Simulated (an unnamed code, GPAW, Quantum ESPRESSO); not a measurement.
# The (001) face of ZrSnTe (12-atom slab): surface electronic structure, part 7 of 9

Aim: the bands that angle-resolved photoemission would see on the (001) face of ZrSnTe (12-atom slab), and the vacuum level.

What experiments report for this system:
- Band energy, binding energy of the turning point of the alpha2 band along Gamma-X, below Fermi level: 80 meV (ARPES; flux-grown single crystal cleaved in situ, Zr and Te terminated (001) surface; surface-derived band, mainly from the top unit cell; compare with a slab calculation, not bulk). “Emergence of topological bands on the surface of ZrSnTe crystal”, 2016, arxiv:1601.07294.

unnamed code, Quantum ESPRESSO 7.5 and GPAW 26.7.0; DFT, LDA, plane-wave PAW, default files, scalar-relativistic (the session's first sound run).

So far, work function, upper face (eV): step 3 (relaxing the atoms, LDA) 4.79; step 4 (bands by layer, LDA) 4.80; step 5 (with spin–orbit coupling, LDA spin-orbit) 4.78; step 8 (Quantum ESPRESSO: planar potential) 4.82.

## 11. The same cell in GPAW

This step: DFT, LDA, PAW datasets of GPAW, plane waves, scalar-relativistic (GPAW 26.7.0).

GPAW, with its own PAW datasets and plane waves, is a further check on the main run's cell.

run.py reads:

```python
import json
import numpy as np
from ase import Atoms
from ase.parallel import paropen
from gpaw import GPAW, PW, FermiDirac, Mixer, MixerDif, setup_paths

atoms = Atoms(['Te', 'Zr', 'Sn', 'Sn', 'Zr', 'Te', 'Te', 'Zr', 'Sn', 'Sn', 'Zr', 'Te'],
              cell=[[4.097079, 0.0, 0.0], [0.0, 4.097079, 0.0], [0.0, 0.0, 31.473379]],
              scaled_positions=[[1.0, 0.5, 0.742364], [0.5, 1.0, 0.708713], [0.5, 0.5, 0.637697], [1.0, 1.0, 0.637697], [1.0, 0.5, 0.566001], [0.5, 1.0, 0.533334], [1.0, 0.5, 0.466666], [0.5, 1.0, 0.433999], [0.5, 0.5, 0.362303], [1.0, 1.0, 0.362303], [1.0, 0.5, 0.291287], [0.5, 1.0, 0.257636]],
              pbc=(True, True, True))
params = dict(mode=PW(420),
              xc='LDA',
              kpts={'size': (10, 10, 1), 'gamma': True},
              occupations=FermiDirac(0.05),
              nbands=-17,
              maxiter=200,
              txt='gs.txt',
              mixer=Mixer(0.05, 8, 80))
atoms.calc = calc = GPAW(**params)
atoms.get_potential_energy()
ef = calc.get_fermi_level()
nk, ns = len(calc.get_ibz_k_points()), calc.get_number_of_spins()
out = dict(free=atoms.get_potential_energy(force_consistent=True), ef=ef, nel=calc.get_number_of_electrons(), cell=atoms.cell[:], frac=atoms.get_scaled_positions(wrap=False),
           eig=[[calc.get_eigenvalues(k, s) for k in range(nk)] for s in range(ns)], forces=atoms.get_forces(apply_constraint=False))
out['v'] = calc.get_electrostatic_potential().mean(axis=(0, 1))
out['site_potential'] = calc.get_atomic_electrostatic_potentials()
dos = calc.dos(shift_fermi_level=False)
e = ef + np.arange(-30, 12, 0.05)
out['e'], out['dos'] = e - ef, dos.raw_dos(e, width=0.15)
kpts = [[0.5, 0.5, 0.0], [0.464286, 0.464286, 0.0], [0.428571, 0.428571, 0.0], [0.392857, 0.392857, 0.0], ..., [0.5, 0.45, 0.0]]  # list cut here
bands = calc.fixed_density(kpts=kpts, symmetry='off', txt='bands.txt', convergence={'bands': -4})
out['band_e'] = [[bands.get_eigenvalues(k, s) for k in range(len(kpts))] for s in range(ns)]
bands.write('bands.gpw', mode='all')
with paropen('out.json', 'w') as f:
    json.dump(out, f, default=lambda a: a.tolist())
```

Command:

```sh
$ OMP_NUM_THREADS=1 mpirun -n 4 gpaw python run.py > run.log
```

What it wrote:

```text
__  _  _
 | _ |_)|_||  |
 |__||  | ||/\| - 26.7.0

units:  Angstrom and eV
cores:  4
OpenMP: True

Versions:

Paths:

Git-hashes:

OMP_NUM_THREADS: 1

Environment variables:
  GPAW_CPUPY:          False
  GPAW_DEBUG:          False
  GPAW_MPI_BACKEND:    cgpaw
  GPAW_MPI_OPTIONS:    None
  GPAW_NO_C_EXTENSION: False
  GPAW_NO_GPU_MPI:     False
  GPAW_TRACE:          False
  GPAW_USE_GPUS:       False

Input parameters:
  mode=PW(ecut=420.0),
  kpts=MonkhorstPack(size=(10, 10, 1), gamma=True),
  maxiter=200,
  mixer=Pulay(name='pulay', nmaxold=8, beta=0.05, weight=80, sigma=0.015, g_ss=None),
  nbands=-17,
  occupations=Occupations(name='fermi-dirac', width=0.05, fixmagmom=False),
  xc=XC(name='LDA')

Diagonalizing LCAO Hamiltonian
Converting LCAO to pw mode
    .---------.
   /|         |
  / |         |
 *  |         |
 |  |         |
 |  |         |
 |  |         |
 |  |         |
 |  |         |
 |  |         |
 |  |         |
 |  |         |
 | Te         |
 |  |         |
 |  | Zr      |
 |  |         |
 |  |   Sn    |
 Sn |         |
 | Zr         |
 |  |         |
 |  |         |
 |  | Te      |
 | Te         |
 |  |         |
 |  |         |
 |  | Zr      |
 |  |   Sn    |
 |  |         |
 Sn |         |
 | Zr         |
 |  |         |
 |  |         |
 |  | Te      |
 |  |         |
 |  |         |
 |  |         |
 |  |         |
 |  |         |
 |  |         |
 |  .---------.
 | /         /
 |/         /
 *---------*

Atoms  # Å, Bohr magnetons
|    | symbol |        x |        y |         z |    initial magnetic moments |
|----|--------|----------|----------|-----------|-----------------------------|
|  0 |     Te | 4.097079 | 2.048539 | 23.364704 | ( 0.0000,  0.0000,  0.0000) |
|  1 |     Zr | 2.048539 | 4.097079 | 22.305593 | ( 0.0000,  0.0000,  0.0000) |
|  2 |     Sn | 2.048539 | 2.048539 | 20.070479 | ( 0.0000,  0.0000,  0.0000) |
|  3 |     Sn | 4.097079 | 4.097079 | 20.070479 | ( 0.0000,  0.0000,  0.0000) |
|  4 |     Zr | 4.097079 | 2.048539 | 17.813964 | ( 0.0000,  0.0000,  0.0000) |
|  5 |     Te | 2.048539 | 4.097079 | 16.785823 | ( 0.0000,  0.0000,  0.0000) |
|  6 |     Te | 4.097079 | 2.048539 | 14.687556 | ( 0.0000,  0.0000,  0.0000) |
|  7 |     Zr | 2.048539 | 4.097079 | 13.659415 | ( 0.0000,  0.0000,  0.0000) |
|  8 |     Sn | 2.048539 | 2.048539 | 11.402900 | ( 0.0000,  0.0000,  0.0000) |
|  9 |     Sn | 4.097079 | 4.097079 | 11.402900 | ( 0.0000,  0.0000,  0.0000) |
| 10 |     Zr | 4.097079 | 2.048539 |  9.167786 | ( 0.0000,  0.0000,  0.0000) |
| 11 |     Te | 2.048539 | 4.097079 |  8.108675 | ( 0.0000,  0.0000,  0.0000) |

Unit cell  # Å
| periodic |        x |        y |         z |   lengths |    angles |
|----------|----------|----------|-----------|-----------|-----------|
|      yes | 4.097079 | 0.000000 |  0.000000 |  4.097079 | 90.000000 |
|      yes | 0.000000 | 4.097079 |  0.000000 |  4.097079 | 90.000000 |
|      yes | 0.000000 | 0.000000 | 31.473379 | 31.473379 | 90.000000 |

Number of symmetries: 8
Symmetry operations  # r_c * U_cc + t_c -> r_c
|   | kind |            matrix            |
|---|------|------------------------------|
| 0 |  E   |  1, 0, 0,  0, 1, 0,  0, 0, 1 |
| 1 |  σ   |  1, 0, 0,  0,-1, 0,  0, 0, 1 |
| 2 |  C2  |  0, 1, 0,  1, 0, 0,  0, 0,-1 |
| 3 |  S4  |  0, 1, 0, -1, 0, 0,  0, 0,-1 |
| 4 |  S4  |  0,-1, 0,  1, 0, 0,  0, 0,-1 |
| 5 |  C2  |  0,-1, 0, -1, 0, 0,  0, 0,-1 |
| 6 |  σ   | -1, 0, 0,  0, 1, 0,  0, 0, 1 |
| 7 |  C2  | -1, 0, 0,  0,-1, 0,  0, 0, 1 |

BZ-sampling:
  Number of BZ points: 100
  Number of IBZ points: 21

  Monkhorst-Pack size: [10, 10, 1]
  Monkhorst-Pack shift: [0.05, 0.05, 0.0]

K-points  # in reciprocal-cell coordinates
|     |                                coordinates |     weight |
|-----|--------------------------------------------|------------|
|   0 | (  0.00000000,   0.00000000,   0.00000000) | 0.01000000 |
|   1 | (  0.10000000,   0.00000000,   0.00000000) | 0.04000000 |
|   2 | (  0.10000000,   0.10000000,   0.00000000) | 0.04000000 |
|   3 | (  0.20000000,   0.00000000,   0.00000000) | 0.04000000 |
|   4 | (  0.20000000,   0.10000000,   0.00000000) | 0.08000000 |
|   5 | (  0.20000000,   0.20000000,   0.00000000) | 0.04000000 |
|   6 | (  0.30000000,   0.00000000,   0.00000000) | 0.04000000 |
|   7 | (  0.30000000,   0.10000000,   0.00000000) | 0.08000000 |
|   8 | (  0.30000000,   0.20000000,   0.00000000) | 0.08000000 |
|   9 | (  0.30000000,   0.30000000,   0.00000000) | 0.04000000 |
| ... |                                            |            |
|  20 | (  0.50000000,   0.50000000,   0.00000000) | 0.01000000 |

Plane wave coefficients: 10404
Cutoff: 420.0 eV

Spin-components: 1 (collinear spins)
Bands:           81
Projectors:      68
Spin-degeneracy: 2
Datatype:        complex128

  Storage: CPU
  Wave functions: 280_896_336 bytes (70_224_084 per core)
  Projectors: 131_778_528 bytes (32_944_632 per core)

Parallelization:
  kpt:    4
  domain: 1
  band:   1

Density:
  Valence electrons: 128.0
  Components: 1
  Grid points: [ 20  20 150]
  Charge: 0.0  # |e|

Potential:
  Grid points: [ 20  20 150]

species:
  Te:
    name:    Tellurium
    Z:       52.0
    valence: 6
    core:    46
    charge:  0.0  # [|e|]
    file:    Te.LDA.gz
    compensation charges:
      type: gauss
      rc: 0.36  # [Å]
      lmax: 2
    cutoffs:
      filter: 2.09  # [Å]
      core: 3.17  # [Å]
    projectors
    | kind |    occ | energy [eV] | rcut [Å] |
    |------|--------|-------------|----------|
    |   5s |  2.000 |     -15.337 |    1.180 |
    |   5p |  4.000 |      -6.113 |    1.196 |
    |    s |        |      11.875 |    1.180 |
    |    p |        |      21.098 |    1.196 |
    |    d |        |       0.000 |    1.238 |

    Using partial waves for Te as LCAO basis

  Zr:
    name:    Zirconium
    Z:       40.0
    valence: 12
    core:    28
    charge:  0.0  # [|e|]
    file:    Zr.LDA.gz
    compensation charges:
      type: gauss
      rc: 0.40  # [Å]
      lmax: 2
    cutoffs:
      filter: 2.39  # [Å]
      core: 1.59  # [Å]
    projectors
    | kind |    occ | energy [eV] | rcut [Å] |
    |------|--------|-------------|----------|
    |   4s |  2.000 |     -54.491 |    1.323 |
    |   5s |  2.000 |      -4.587 |    1.323 |
    |   4p |  6.000 |     -32.510 |    1.334 |
    |   5p |  0.000 |      -1.548 |    1.334 |
    |   4d |  2.000 |      -3.736 |    1.244 |
    |    d |        |      23.475 |    1.244 |

    Using partial waves for Zr as LCAO basis

  Sn:
    name:    Tin
    Z:       50.0
    valence: 14
    core:    36
    charge:  0.0  # [|e|]
    file:    Sn.LDA.gz
    compensation charges:
      type: gauss
      rc: 0.38  # [Å]
      lmax: 2
    cutoffs:
      filter: 2.23  # [Å]
      core: 2.35  # [Å]
    projectors
    | kind |    occ | energy [eV] | rcut [Å] |
    |------|--------|-------------|----------|
    |   5s |  2.000 |     -10.799 |    1.201 |
    |   5p |  2.000 |      -3.869 |    1.270 |
    |   4d | 10.000 |     -25.910 |    1.185 |
    |    s |        |      16.413 |    1.201 |
    |    p |        |      23.342 |    1.270 |
    |    d |        |       1.302 |    1.185 |

    Using partial waves for Sn as LCAO basis

Reference energy: -1801158.582599  # eV

eigensolver:
  PPCG
  Converge bands: occupied
  niter=2

density mixing:
  Pulay-Mixer
  Linear mixing parameters: 0.05
  Old densities: 8
  Fourier metric: weight=80, sigma=0.015

occupation numbers:
  Fermi-Dirac:
    width: 0.0500  # eV

poisson solver:
  ecut: 3360.0  # eV

xc functional:
  name: None

convergence criteria:
- Maximum [total energy] change in last 3 cyles: 0.0005 eV / valence electron
- Maximum integral of absolute [dens]ity change: 0.0001 electrons / valence electron
- Maximum integral of absolute [eigenst]ate change: 4e-08 eV^2 / valence electron
maximum number of iterations: 200

SCF iterations
|iter     |      energy | eigst |  dens |
|---------|-------------|-------|-------|
|iter:   1|  -75.628493 | +0.23 |       |
|iter:   2|  -75.438567 | -1.15 | -1.32 |
|iter:   3|  -74.988049 | -0.90 | -1.36 |
|iter:   4|  -74.908902 | -2.23 | -1.55 |
|iter:   5|  -74.888998 | -3.20 | -1.55 |
|iter:   6|  -74.711715 | -1.32 | -1.56 |
|iter:   7|  -74.588991 | -1.85 | -1.82 |
|iter:   8|  -74.632590 | -2.04 | -2.09 |
|iter:   9|  -74.587482c| -2.48 | -2.10 |
|iter:  10|  -74.582637c| -3.18 | -2.37 |
|iter:  11|  -74.580272c| -3.60 | -2.55 |
|iter:  12|  -74.580242c| -3.52 | -2.90 |
|iter:  13|  -74.579878c| -3.89 | -3.08 |
|iter:  14|  -74.579691c| -4.87 | -3.32 |
|iter:  15|  -74.579666c| -4.88 | -3.47 |
|iter:  16|  -74.579651c| -5.96 | -3.84 |
|iter:  17|  -74.579650c| -6.77 | -3.92 |
|iter:  18|  -74.579650c| -6.68 | -4.03c|
|iter:  19|  -74.579650c| -6.92 | -4.18c|
|iter:  20|  -74.579651c| -7.28 | -4.37c|
|iter:  21|  -74.579649c| -7.85c| -4.44c|

Converged in 21 steps
Energy contributions relative to reference atoms: (reference = -1801158.582599)

Energy contributions:
  Kinetic:          46.206521
  Coulomb:         -47.517381
  Zero:              1.912424
  External:          0.000000
  Xc:              -75.165122
  Entropy:          -0.032184
  Spinorbit:         0.000000
  ----------------------------
  Free energy:     -74.595741
  Extrapolated:    -74.579649

dipole moment: (-92.941040, -92.941040, -0.001726)  # |e|*Ang

Fermi level: 2.759
Eigenvalues  # (at kpt = [0.000, 0.000, 0.000])
| band index |      eig [eV] | occ [0-2] |
|------------|---------------|-----------|
|          0 |       -46.872 |     2.000 |
|        ... |               |           |
|         56 |         1.047 |     2.000 |
|         57 |         1.108 |     2.000 |
|         58 |         1.108 |     2.000 |
|         59 |         1.110 |     2.000 |
|         60 |         1.110 |     2.000 |
|         61 |         1.694 |     2.000 |
|         62 |         1.694 |     2.000 |
|         63 |         2.003 |     2.000 |
|         64 |         3.099 |     0.002 |
|         65 |         3.166 |     0.001 |
|         66 |         3.371 |     0.000 |
|         67 |         3.401 |     0.000 |
|         68 |         3.475 |     0.000 |
|         69 |         3.547 |     0.000 |
|         70 |         3.547 |     0.000 |
|         71 |         3.754 |     0.000 |
|        ... |               |           |
|         80 |         5.794 |     0.000 |

No gap
No difference between direct/indirect transitions

Forces  # eV/Ang
|       x |       y |        z |
|---------|---------|----------|
| 0.00000 | 0.00000 | -0.01282 |  # Te   0
| 0.00000 | 0.00000 | -0.02441 |  # Zr   1
| 0.00000 | 0.00000 | -0.01628 |  # Sn   2
| 0.00000 | 0.00000 | -0.01633 |  # Sn   3
| 0.00000 | 0.00000 | -0.42733 |  # Zr   4
| 0.00000 | 0.00000 | -0.11069 |  # Te   5
| 0.00000 | 0.00000 |  0.11069 |  # Te   6
| 0.00000 | 0.00000 |  0.42733 |  # Zr   7
| 0.00000 | 0.00000 |  0.01628 |  # Sn   8
| 0.00000 | 0.00000 |  0.01633 |  # Sn   9
| 0.00000 | 0.00000 |  0.02441 |  # Zr  10
| 0.00000 | 0.00000 |  0.01282 |  # Te  11

  Init:     4.850  # ╸
  Forces:   1.306  #

Max RSS: 639.582  # MiB
```

Numbers from this step:

```yaml
free_energy: -74.5957 eV
fermi_energy: 2.759 eV
work_function_upper_face: 4.814 eV
work_function_lower_face: 4.814 eV
dos_at_the_fermi_level: 3.771 states/eV/cell
```

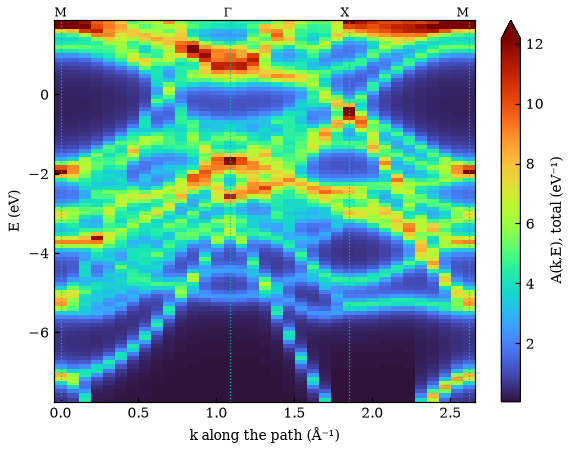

A(k,E), total over k along the path and E. Zero: Fermi level.

Peaks of A(k,E) at the labelled points: for each region the eleven nearest the zero at most, each over 6 % of that point's highest, and the highest may be left out; weight and spread sum the levels within three half widths or 0.3 eV, so near peaks share levels. Peaks of the spectral function, the first 40 of 69 rows:

```csv
point,weight on,E (eV),A (1/eV),weight near the peak,rms spread of levels (eV)
M,total,-7.1,8.611,4,0
M,total,-5.26,8.892,6,0.13
M,total,-3.72,9.156,4,0.001
M,total,-3.06,7.208,4,0.084
M,total,-1.92,12.31,6,0.036
M,total,1.18,5.343,2,0
M,total,1.78,14.92,10,0.172
M,top,-7.1,0.311,0.14,0
M,top,-5.02,0.321,0.158,0.101
M,top,-3.72,4.233,1.977,0.001
M,top,-1.92,2.893,1.39,0.028
M,top,1.18,1.576,0.642,0
M,top,1.86,3.546,2.157,0.125
M,middle,-5.32,4.474,2.203,0.052
M,middle,-3,5.047,3.025,0.083
M,middle,-1.92,0.981,0.425,0.04
M,middle,1.2,0.916,0.252,0
M,middle,1.76,4.984,3.29,0.206
Γ,total,-5.12,2.385,1,0
Γ,total,-4.42,2.58,1,0
Γ,total,-3.46,6.936,5,0.168
Γ,total,-3.16,6.364,5,0.168
Γ,total,-2.58,11.08,5,0.036
Γ,total,-1.68,12.82,7,0.094
Γ,total,-1.06,5.755,3,0.146
Γ,total,0.74,11.11,11,0.258
Γ,total,1,9.486,9,0.192
Γ,total,1.8,4.182,2,0.068
Γ,top,-4.42,0.465,0.191,0
Γ,top,-3.54,0.923,0.457,0.064
Γ,top,-2.6,1.177,0.505,0.043
Γ,top,-1.66,4.948,2.598,0.079
Γ,top,-0.76,0.431,0.112,0.046
Γ,top,0.8,2.697,2.043,0.202
Γ,top,1.82,1.41,0.726,0.068
Γ,middle,-5.12,1.085,0.481,0
Γ,middle,-4.42,0.538,0.184,0
Γ,middle,-3.16,4.182,2.234,0.14
Γ,middle,-2.64,1.317,0.453,0.044
Γ,middle,-1.84,1.374,0.616,0.073
```

The planar mean, electrostatic potential oscillates, so the rows of the table below give means over windows of 2.5 Å about each position, cut where the curve ends. Its maxima inside the range that stand out by 2 % of the span (Å: eV): 8.7: -11.9, 10.2: -0.735, 12.6: -0.746, 14.1: -12.6, 15.7: -0.129, 17.4: -12.6, 18.9: -0.746, 21.3: -0.735, 22.8: -11.9. Its minima: 8.2: -14.7, 9.0: -12.7, 11.4: -23.5, 13.7: -13.2, 14.6: -15.0, 16.9: -15.0, 17.7: -13.2, 20.0: -23.5, 22.5: -12.7, 23.3: -14.7.

From the Fermi level. The planar mean, electrostatic potential by z; means over each step:

```csv
z (Å),"planar mean, electrostatic potential (eV)"
0.0,4.81
2.5,4.81
5.0,4.77
7.5,-4.47
10.0,-7.97
12.5,-9.25
15.0,-8.03
17.5,-10.2
20.0,-9.95
22.5,-9.61
25.0,2.66
27.5,4.81
30.0,4.81
```

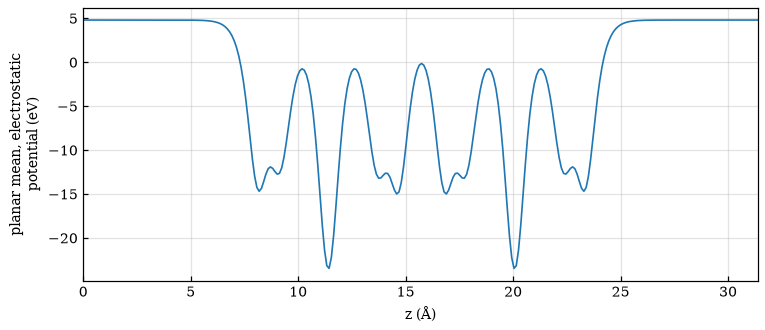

Planar mean, electrostatic potential against z.

The DOS has structure finer than the step of the table below, so its rows give means over 2 eV, whole bins alone (the curve runs from -23.1 to 1.55 eV). Peaks (eV: height): -21.1: 90.8, -2.5: 14.9.

Table of DOS by E, zero at the Fermi level; means over each step:

```csv
E (eV),DOS (states/eV/cell)
-22,16.8
-20,3.21
-18,0
-16,0
-14,0.0107
-12,3.24
-10,2.04
-8,1.62
-6,2.10
-4,6.87
-2,10.0
0,5.44
```

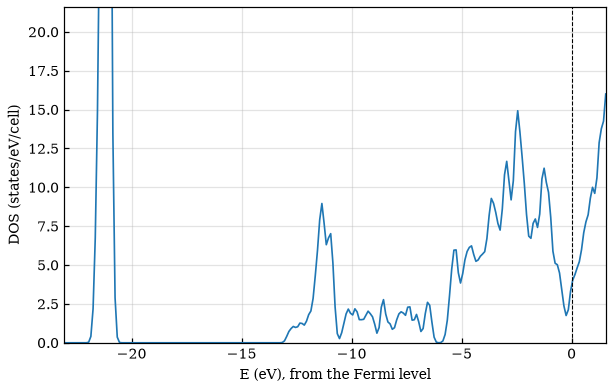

DOS, plotted against E. The peaks of deep states run off the scale.

Levels are drawn here with a half width of 0.15 eV, so heights of A(k,E) don't compare between steps with other widths.

(Continued in part 8 of 9.)

[Logs are printed without paths, hosts, clocks, repeated set-up lines and the standing remarks that a program may print on its own settings, such as how far it seeks lower states.]

[Hosts, paths, dates, database ids (printed as entryN), source tags and the programs' standing remarks are cut or masked in the printed files.]

[Maps of the electrostatic potential energy from the unnamed code leave out the sawtooth potential of an applied field or a dipole correction, so their vacuum need not be flat; work functions include it.]
